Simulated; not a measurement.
# Single-point calculation of Rh

System: Rh (P1, 8 atoms in the cell).
Method: DFT LDA, scalar-relativistic, plane waves, PAW, no spin polarisation.

The structure derives from a Materials Project entry. It belongs to a series of runs on one base structure; here: all atoms moved at random, sigma 0.1 A a component, cell strained at random, sigma 0.01. Figures and captions count atoms from 1; the log counts them from 0 in places.

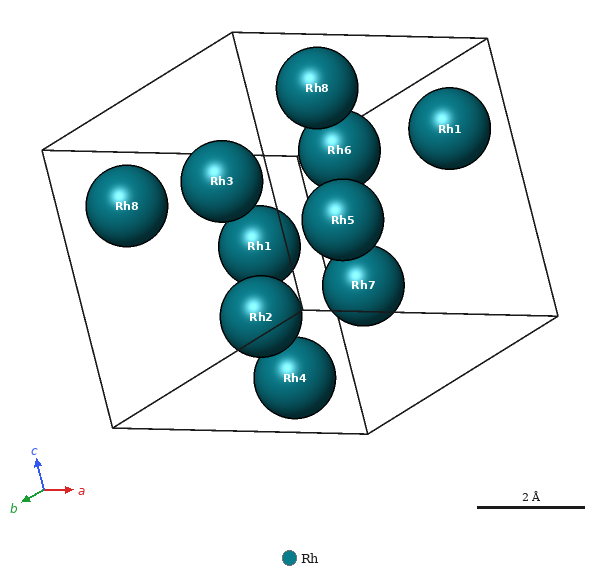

Figure 1. The structure (spheres-only view of the cell of the calculation, set on other vectors, seen at an oblique angle; atoms are numbered from 1 in the order of the input). An atom can appear more than once, as a periodic image.

Input file:
```yaml
crystal:
  lattice:
    - [1.3383507294, 2.319781232, -4.3273837414]
    - [1.3440709379, 2.3434434439, 4.3418873909]
    - [2.6814136001, -4.6626426681, -0.0109509236]
  atoms:
    - { symbol: Rh, position: [0.9322972388, 0.7003660165, 0.6461262139] }
    - { symbol: Rh, position: [0.9415452385, 0.7073676349, 0.1852684022] }
    - { symbol: Rh, position: [0.4633148112, 0.2152673115, 0.6535381993] }
    - { symbol: Rh, position: [0.4548794879, 0.2317750552, 0.1700727344] }
    - { symbol: Rh, position: [0.0498174742, 0.2880643549, 0.3644447959] }
    - { symbol: Rh, position: [0.0525725569, 0.2873155389, 0.8157526074] }
    - { symbol: Rh, position: [0.5932668989, 0.7830858527, 0.344301244] }
    - { symbol: Rh, position: [0.5123062935, 0.7867582353, 0.820495803] }
basis:
  ecutwfc: 420
kpoints:
  mp_grid: { grid: [8, 8, 8] }
hamiltonian:
  xc: lda
scf:
  occupations: { method: gaussian, width: 0.15 }
output:
  forces: true
  stress: true
  eigenvalues: true
```

Command:
```bash
dft run input.yaml --threads 2 --pin off --max-ram 5120MiB --backend cpu --events-out ev --progress --plain --runs-dir out
```

What the program printed:
```
Engine: dft, aarch64-unknown-linux-gnu
Pseudopotentials: kind: paw
Pseudopotential: Rh, paw, valence charge 17, recommended cutoff 420 eV (normal), Rh.paw
Functional definition: SPW92
  exchange = slater_x
  correlation = pw_c
Crystal: 8 atoms, lattice volume = 108.414 Å³
Basis set: ecut = 420 eV, 2105 PW (Γ)
Bands: 82, of which v1, the nominal top of the filled ones, is band 68 counted from 1 (67 counted from 0)
Symmetry: 1 space group operations
Space group: P1 (ITA 1), of the structure as read, at distance tolerance 4.8e-5 Å
k-points: 260 of 512 (time reversal used)
Non-local potential: Rh, projectors of the file, l = 0: 3, l = 1: 2, l = 2: 2, l = 3: 1
PAW form: soft (Blöchl's): semilocal exchange-correlation on the pseudo side does not see the compensation charge
PAW frozen core: Rh, regenerated for the run's functional, and the local potential with it (the file was generated under x = pbe(κ = 0.804, μ = 0.2195149727645171), c = pbe(β = 0.06672455060314922))
PAW one-centre angular grid: Rh, 590 points (default); XC on 64 Gauss nodes
Initial density: superposition of atomic densities (neutral atoms: chi_scale 0, normalization atom), corrected by the library's trained network
Initial wavefunctions: pseudopotential atomic-orbital guess
Functional: x = slater, c = lda
SCF iter   1: F=—  HF=-50226.851242 eV  |F-HF|=—  |Δ(HF+E_count)|=         —  Δρ=1.54e-2  dr2=1.57e-1  ethr=1.77e-3  ⟨swp⟩=5.0  Hψ=71236  notcnv=0  defer=138
preconditioner: auto → Kerker (q_TF=auto, 2.833 Å⁻¹)  [metal: Δε(μ)=0.000 eV  Ē_g=6.731 eV  σ=0.150 eV  W_gap=0.00  n_scr=44 (ndim 8)  ℏωp=30.3 eV  f_vac=0.000  D(μ)=13.06/eV (n_scr^D=182)]
SCF iter   2: F=—  HF=-50226.825982 eV  |F-HF|=—  |Δ(HF+E_count)|=   2.53e-2  Δρ=7.57e-3  dr2=3.55e-2  ethr=1.15e-4  ⟨swp⟩=1.5  Hψ=29118  notcnv=0  defer=138
SCF iter   3: F=—  HF=-50226.817215 eV  |F-HF|=—  |Δ(HF+E_count)|=   8.77e-3  Δρ=1.20e-3  dr2=1.04e-3  ethr=2.61e-5  ⟨swp⟩=2.0  Hψ=29355  notcnv=0  defer=138
SCF iter   4: F=—  HF=-50226.817078 eV  |F-HF|=—  |Δ(HF+E_count)|=   1.36e-4  Δρ=1.77e-4  dr2=5.13e-5  ethr=7.67e-7  ⟨swp⟩=2.0  Hψ=29389  notcnv=0  defer=138
SCF iter   5: F=—  HF=-50226.817069 eV  |F-HF|=—  |Δ(HF+E_count)|=   9.07e-6  Δρ=6.30e-5  dr2=5.34e-6  ethr=3.77e-8  ⟨swp⟩=2.5  Hψ=36091  notcnv=0  defer=138
SCF iter   6: F=—  HF=-50226.817068 eV  |F-HF|=—  |Δ(HF+E_count)|=   1.07e-6  Δρ=1.88e-5  dr2=4.65e-7  ethr=3.93e-9  ⟨swp⟩=2.5  Hψ=29615  notcnv=0  defer=138
SCF iter   7: F=-50226.817068 eV  HF=-50226.817068 eV  |F-HF|=1.97e-8  |Δ(HF+E_count)|=   8.44e-8  Δρ=6.01e-6  dr2=3.44e-8  ethr=7.35e-11  ⟨swp⟩=8.9  Hψ=76329  notcnv=0
SCF 1 converged in 7 iterations: F = -50226.817068 eV  dr2 = 3.44e-8
  greatest PAW one-centre occupation: 1.000 electrons in one spin orbital (limit 2), on the Rh atom at site 6 (counted from 0), in its partial waves of l = 0
```

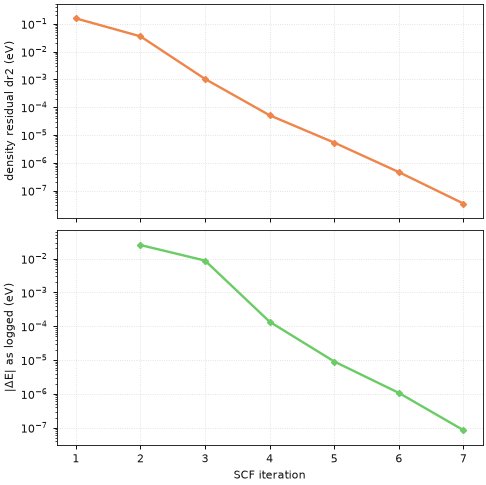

Figure 2. Convergence of the self-consistent field: density residual dr2 and size of the energy change against the SCF iteration. The residual falls at every step.

```
SCF converged after 7 iterations
Free energy (F): -50226.817068 eV
Harris-Foulkes:  -50226.817068 eV  (|F-HF|=1.97e-8)
Internal energy: -50226.668132 eV  (E = F + TS)
E sigma→0 (E₀):  -50226.742600 eV
Entropy (-TS):   -0.148936 eV (-18.617 meV/atom)
Fermi energy:    22.655841 eV
--- Per-component energies (eV) ---
  E_band       = -676.799320
  E_kinetic    = 4602.830520
  E_local      = -12857.403538  (includes V_loc(G=0)·N_el)
  E_nonlocal   = 2887.202610
  E_hartree    = 4558.688435
  E_xc         = -1769.400883
  E_vxc        = -2231.162154  (∫ρ·V_xc dr)
  E_paw        = -27713.164733  (= ΣΔE_a)
  E_vpaw       = -2195.643541  (= ΣTr[D̂ρ^β])
  E_aug_tail   = 0.006153  (compensation charges beyond the density's cutoff)
  E_ewald      = -19940.406554
  E_core_change = 4.979857  (= ΣΔE_core)
  E_smearing   = -0.148936  (= −TS)
  E_closure    = -0.000000  (closes the sum)
  Σ components = -50226.817068   (vs F -50226.817068, Δ=0.00e0)
--- Forces (eV/Å), atoms counted from 1 ---
  atom   1  Rh     2.77829354    -1.78435763    -2.53613412
  atom   2  Rh    -0.78850701     3.58157103    -3.16553532
  atom   3  Rh     0.57903717    -0.76187891    -1.12709956
  atom   4  Rh    -1.83608997    -0.97675909    -2.06550543
  atom   5  Rh    -1.92296633     2.45874844     1.11725415
  atom   6  Rh     1.17728896    -2.02908078     1.15225541
  atom   7  Rh    -1.66275336    -0.90227783     6.97313810
  atom   8  Rh     1.67568006     0.41403051    -0.34833741
  max |Σ_I F_I| component: 3.58e-5 eV/Å
--- Stress (GPa, compression-positive) ---
        4.871857      -1.287785      -1.479162
       -1.287786       6.532163       0.007141
       -1.479161       0.007140       9.740506
  P = ⅓ Tr σ = 7.0482 GPa (70.482 kbar)
--- Band table (eV; the first three rows and the last of 260) ---
  k-point 0: bands = ["-56.4726", "-56.2659", "-56.2206", "-56.1451", "-56.1253", "-56.1065", "-56.0565", "-55.9862", "-25.0814", "-24.7700", "-24.7277", "-24.6116", "-24.5778", "-24.5222", "-24.3776", "-24.2239", "-24.1628", "-24.1177", "-24.0442", "-24.0208", "-23.9913", "-23.9612", "-23.9343", "-23.9239", "-23.9048", "-23.8925", "-23.8784", "-23.8431", "-23.8021", "-23.7479", "-23.7379", "-23.7291", "14.3628", "15.8354", "15.9073", "16.1033", "16.2633", "16.3706", "16.4090", "16.7138", "16.8097", "17.1373", "17.3962", "17.8330", "18.0789", "18.7848", "19.2481", "19.3044", "19.3464", "19.3843", "19.7490", "19.8892", "20.0934", "20.2546", "20.4164", "20.4463", "20.7047", "20.8019", "21.2708", "21.4661", "21.8282", "21.9646", "22.2221", "22.2701", "22.6595", "22.7721", "23.0362", "23.0943", "23.1305", "23.2075", "23.2676", "23.3994", "23.5078", "23.6688", "25.0696", "25.1748", "25.6815", "25.7548", "25.8733", "27.7284", "30.7409", "31.2201"]
  k-point 1: bands = ["-56.4715", "-56.2660", "-56.2198", "-56.1490", "-56.1227", "-56.1066", "-56.0571", "-55.9862", "-25.0757", "-24.7636", "-24.7194", "-24.5979", "-24.5699", "-24.5118", "-24.3652", "-24.2330", "-24.1672", "-24.1241", "-24.0623", "-24.0183", "-23.9955", "-23.9602", "-23.9491", "-23.9248", "-23.9043", "-23.8829", "-23.8707", "-23.8441", "-23.8137", "-23.7547", "-23.7464", "-23.7347", "14.5029", "15.9037", "15.9874", "16.1784", "16.3523", "16.4576", "16.4936", "16.7711", "16.8664", "17.2011", "17.4681", "17.8888", "18.1457", "18.8137", "19.0614", "19.2766", "19.3728", "19.5135", "19.7772", "19.8499", "19.9991", "20.1333", "20.2744", "20.4188", "20.6141", "20.7173", "21.0186", "21.1574", "21.6476", "21.8726", "22.0698", "22.1585", "22.3263", "22.6041", "22.7424", "22.9119", "22.9942", "23.1081", "23.1812", "23.3045", "23.4409", "24.5782", "24.7222", "25.4197", "25.5426", "25.9039", "26.0893", "28.9870", "30.7408", "31.4559"]
  k-point 2: bands = ["-56.4689", "-56.2661", "-56.2176", "-56.1567", "-56.1182", "-56.1068", "-56.0584", "-55.9863", "-25.0613", "-24.7487", "-24.6978", "-24.5617", "-24.5492", "-24.4841", "-24.3362", "-24.2542", "-24.1727", "-24.1484", "-24.0784", "-24.0408", "-24.0125", "-23.9703", "-23.9471", "-23.9298", "-23.9022", "-23.8811", "-23.8598", "-23.8438", "-23.8301", "-23.7972", "-23.7528", "-23.7409", "14.9037", "16.0695", "16.2041", "16.3813", "16.5861", "16.6829", "16.7159", "16.8715", "17.0576", "17.4156", "17.6719", "18.0396", "18.3272", "18.7572", "18.9045", "19.0773", "19.4266", "19.4793", "19.6624", "19.8033", "19.8583", "19.9435", "20.0874", "20.1947", "20.4097", "20.4880", "20.5656", "20.6913", "21.1560", "21.2775", "21.4994", "21.5904", "21.9120", "22.4139", "22.6315", "22.8216", "22.9025", "23.0017", "23.0415", "23.1801", "23.3130", "23.4478", "25.9033", "25.9993", "26.1786", "26.3461", "26.5321", "30.5334", "30.9218", "31.8766"]
  k-point 259: bands = ["-56.4587", "-56.2652", "-56.2129", "-56.1621", "-56.1205", "-56.1086", "-56.0619", "-55.9899", "-25.0011", "-24.7001", "-24.6539", "-24.4642", "-24.3983", "-24.3640", "-24.3016", "-24.2756", "-24.2522", "-24.1609", "-24.0857", "-24.0671", "-24.0430", "-24.0206", "-23.9806", "-23.9353", "-23.9265", "-23.9161", "-23.9022", "-23.8817", "-23.8473", "-23.8448", "-23.8133", "-23.7991", "16.2864", "16.5469", "16.6290", "16.8882", "17.0307", "17.1431", "17.3259", "17.3855", "17.4636", "17.6076", "17.7997", "18.0278", "18.1914", "18.3711", "18.4390", "18.6152", "18.7788", "19.1332", "19.2779", "19.5225", "19.5588", "19.7397", "19.7931", "19.8166", "19.9750", "20.1448", "20.3867", "20.6148", "20.6633", "20.9384", "21.3610", "21.7582", "21.9976", "22.2035", "22.4966", "22.6553", "22.7696", "22.8605", "22.9626", "23.1644", "23.2364", "23.3321", "23.5237", "23.9586", "25.2778", "25.4537", "30.7102", "31.3123", "32.0461", "32.4247"]
```

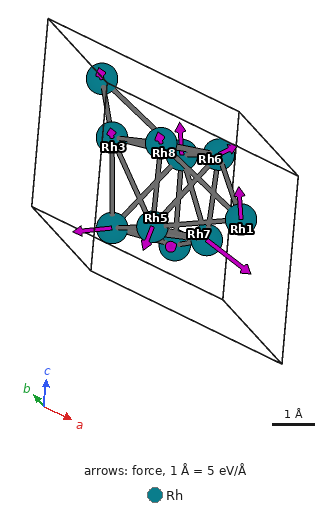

Figure 3. Forces on the atoms as pink arrows (ball-and-stick view of the cell of the calculation, set on other vectors, seen slightly off an axis; atoms are numbered from 1 in the order of the input). The largest act on Rh7 (7.23 eV/Å); Rh2 (4.84 eV/Å); Rh1 (4.16 eV/Å); Rh5 (3.32 eV/Å), among others. The geometry is not a stationary point of this energy.

Summary:

| quantity | value |
| --- | --- |
| outcome | converged |
| space group (tolerance 0.01 Å) | P1 (1) |
| electrons treated | 136 |
| free energy | −50226.8171 eV |
| Fermi energy | 22.656 eV |
| gap on the k-point mesh | none (metallic) |
| pressure | 7.05 GPa |
| largest force (length of the vector) | 7.225 eV/Å |
| hardware | 2 threads of Arm Neoverse V1, 24 GiB of memory available, shared host |
| wall time | 1.9 min (CPU time 3.8 min) |
| peak memory | 1.6 GiB |
